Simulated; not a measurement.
# NH₄Br: zone-centre modes as displacements

NH₄Br in the cubic space group P4̄3m, with a = 3.882 Å. The arrows show how the atoms move in three of the vibrations at the zone centre; half a period later all arrows turn round. Modes computed with LDA by linear response (a plane-wave cutoff of 420 eV and 6 × 6 × 6 k-points).

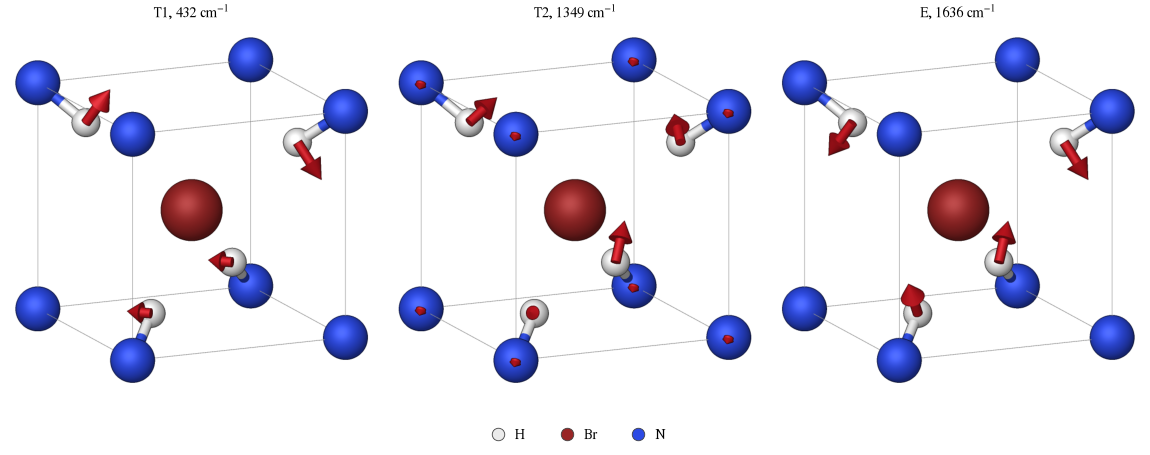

The T1 mode at 432 cm⁻¹ is threefold, so the motion can also point elsewhere; in it only H atoms move. It absorbs no infrared light. The T2 mode at 1349 cm⁻¹ is threefold, so the motion can also point elsewhere; in it the Br atom stays at rest and the H atoms and the N atom move. The E mode at 1636 cm⁻¹ is twofold, so the motion can also point elsewhere; in it the Br atom and the N atom stay at rest and the H atoms move. It absorbs no infrared light. For polar vibrations these are the transverse frequencies; the longitudinal partner, which the crystal's own electric field lifts, lies higher.

Run time: 9 s on 4 threads of Arm Neoverse V2, shared host (DFPT phonons, LDA, H4BrN, 6 atoms, k-mesh 6×6×6, cutoff 420 eV).
